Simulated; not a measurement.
# InP: the dielectric function

InP in the cubic space group F4̄3m, a = 5.861 Å. The run used PBEsol, for independent particles, on a mesh of 10 × 10 × 10 k-points with the bands interpolated in between, with Gaussian lines of 0.17 eV full width.

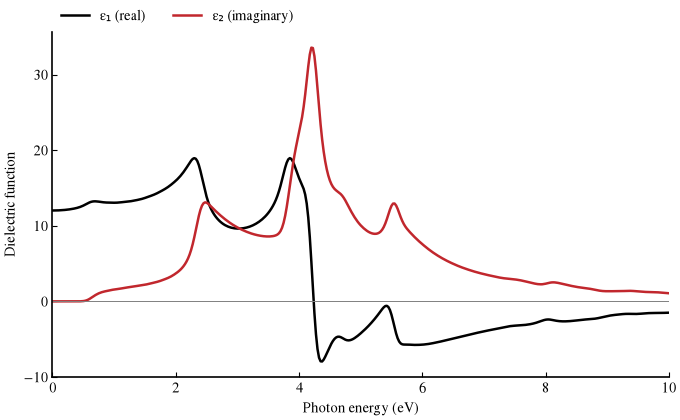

**What refractive index does the plot give for light well below the gap?** √12.02 = 3.47.

**At which photon energy is ε₂ largest?** At 4.2 eV.

Excitons are missing, so measured absorption is stronger near its onset. Local fields are left out too. PBEsol as a rule gives too small a gap, so direct absorption probably starts at a higher energy in the real crystal. Spin–orbit coupling, sizeable for In, isn't included.

Values given without a source come from calculations.

Measured cost: 14 s on 4 threads of Intel Xeon at 2.50GHz (Skylake/Cascade Lake), shared host (SCF, optical response and bands, PBEsol, InP, 2 atoms, k-mesh 7×7×7, cutoff 420 eV, dense mesh 10×10×10).
